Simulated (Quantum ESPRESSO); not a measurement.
# Energy-loss spectra of MgI2 at finite momentum, part 2 of 2

What would EELS show for MgI2 at finite q? The cell comes from an older database entry, whose edges can differ from later determinations, mostly by under a per cent.

Quantum ESPRESSO 7.5; DFT, PBE, plane waves with norm-conserving potentials (PseudoDojo), scalar-relativistic, Liouville-Lanczos linear response at finite momentum transfer.

So far. Step 2 (Ground state): There is a gap, 3.49 eV on this mesh (points off the mesh can give less).

The database entry behind the starting cell has ideal inner coordinates that were not refined, so it need not match the best structure at ambient conditions.

## (4) Loss function, TDDFT (continued)

|q| = 0.30 Å⁻¹. The momentum lies along (1.00, 0.00, 0.00); sum at mesh points, not converged in k. Loss function −Im 1/ε(q,E), q = 0.30 Å⁻¹ against energy loss; read off at these points:

| energy loss (eV) | loss function −Im 1/ε(q,E), q = 0.30 Å⁻¹ |
| --- | --- |
| 0.0 | 0 |
| 2.0 | 0.00415 |
| 4.0 | 0.01000 |
| 6.0 | 0.0242 |
| 8.0 | 0.199 |
| 10.0 | 0.384 |
| 12.0 | 0.639 |
| 14.0 | 1.14 |
| 16.0 | 1.85 |
| 16.8 | 1.96 |
| 18.0 | 1.74 |
| 20.0 | 1.09 |
| 22.0 | 0.704 |
| 24.0 | 0.499 |
| 26.0 | 0.364 |
| 28.0 | 0.261 |
| 30.0 | 0.189 |
| 32.0 | 0.142 |
| 34.0 | 0.110 |
| 36.0 | 0.0863 |
| 38.0 | 0.0662 |
| 40.0 | 0.0493 |

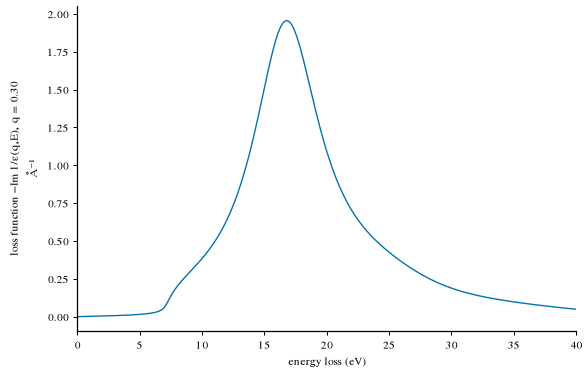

Loss function −Im 1/ε(q,E), q = 0.30 Å⁻¹, plotted against energy loss.

The loss function −Im 1/ε(q,E), q = 0.30 Å⁻¹ has its highest peak at 16.8 eV.

## (5) Loss function, RPA

Input file eels.in:

```
&lr_input
  prefix = 'x'
  outdir = './tmp'
  restart = .false.
/
&lr_control
  calculator = 'lanczos'
  itermax = 300
  q1 = 0.19767
  q2 = 0.0
  q3 = 0.0
  approximation = 'RPA_with_CLFE'
  pseudo_hermitian = .true.
/
```

Input file spectrum.in:

```
&lr_input
  prefix = 'x'
  outdir = './tmp'
  eels = .true.
  itermax0 = 300
  itermax = 20000
  extrapolation = 'osc'
  epsil = 0.02205
  units = 1
  start = 0.0
  end = 40
  increment = 0.08
/
```

The run is started by

```console
mpirun -n 4 turbo_eels.x -nk 4 -in eels.in
turbo_spectrum.x -in spectrum.in
```

What it wrote:

```text
[banner, memory and clock lines left out]

     IMPORTANT: XC functional enforced from input :
     Exchange-correlation= PBE
                           (   1   4   3   4   0   0   0)
     Any further DFT definition will be discarded

     G-vector sticks info

     I. Timrov, N. Vast, R. Gebauer, and S. Baroni,
     Electron energy loss and inelastic x-ray scattering cross sections
     from time-dependent density-functional perturbation theory
     Phys. Rev. B 88, 064301 (2013); ibid. 91, 139901 (2015).

     I. Timrov, N. Vast, R. Gebauer, and S. Baroni,
[...]
Lanczos iteration:    299
     alpha(00000299)=  0.000000
     beta (00000299)= 47.324925
     gamma(00000299)= 47.324925
     z1=       1  0.000000000000000E+00  0.000000000000000E+00

     Lanczos iteration:    300
     alpha(00000300)=  0.000000
     beta (00000300)= 47.861908
     gamma(00000300)= 47.861908
     z1=       1 -0.780296702764559E-02 -0.187178248550021E-12
     End of Lanczos iterations

     Finished linear response calculation...

                                        0.00s GPU  (     150 calls)
                                        0.00s GPU  (    3000 calls)

     US routines

     EELS routines
                                        0.00s GPU  (     150 calls)
```

Wall time 7.9 min (4 MPI ranks of Arm Neoverse V2, shared host); peak memory 0.5 GiB.

Read-outs, printed or worked out from the files:

```
f-sum rule violated by                                    : 30.82 %
centre of weight of the strongest loss peak in the window : 16.78 eV
```

|q| = 0.30 Å⁻¹. The momentum lies along (1.00, 0.00, 0.00); sum at mesh points, not converged in k. Loss function −Im 1/ε(q,E), q = 0.30 Å⁻¹ against energy loss; read off at these points:

| energy loss (eV) | loss function −Im 1/ε(q,E), q = 0.30 Å⁻¹ |
| --- | --- |
| 0.0 | 0 |
| 5.0 | 0.0147 |
| 10.0 | 0.380 |
| 15.0 | 1.42 |
| 16.6 | 1.74 |
| 20.0 | 1.01 |
| 25.0 | 0.473 |
| 30.0 | 0.228 |
| 35.0 | 0.121 |
| 40.0 | 0.0578 |

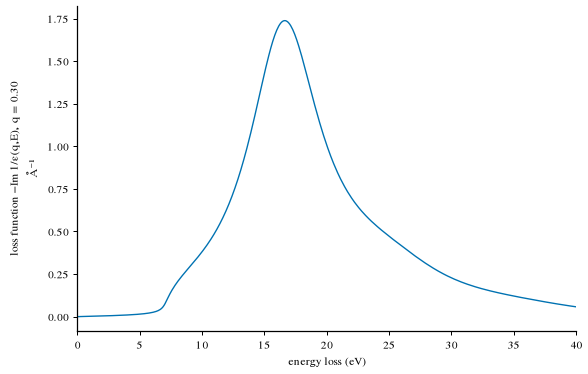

Loss function −Im 1/ε(q,E), q = 0.30 Å⁻¹ against energy loss.

The centre of weight of the strongest loss peak goes from 16.9 to 16.8 eV, at about the same cost.

## (6) Outcome

```
centre of weight of the strongest loss peak in the window (loss function, TDDFT, q = 0.30 per Å) : 16.9 eV
centre of weight of the strongest loss peak in the window (loss function, RPA, q = 0.30 per Å)   : 16.8 eV
```

In words: The centre of weight of the loss peak changes by under 1 % in “loss function, RPA”. At q = 0.30 Å⁻¹ the loss function has distinct maxima near 16.8 eV. Heights and fine structure depend on the k-mesh and the broadening typed, and on the length of the Lanczos chain. Spin-orbit coupling is left out although heavy atoms are present. The window ends at 40 eV, and stronger loss can lie above it. Excitons are missing, and the PBE gap shifts the onset of loss.

[Machine, clock, banner and «Message from routine» lines are left out of the logs.]

[Logs are printed without paths, hosts, clocks, repeated set-up lines and the standing remarks that a program may print on its own settings, such as how far it seeks lower states.]

[Hosts, paths, dates, database ids (printed as entryN), source tags and the programs' standing remarks are cut or masked in the printed files.]
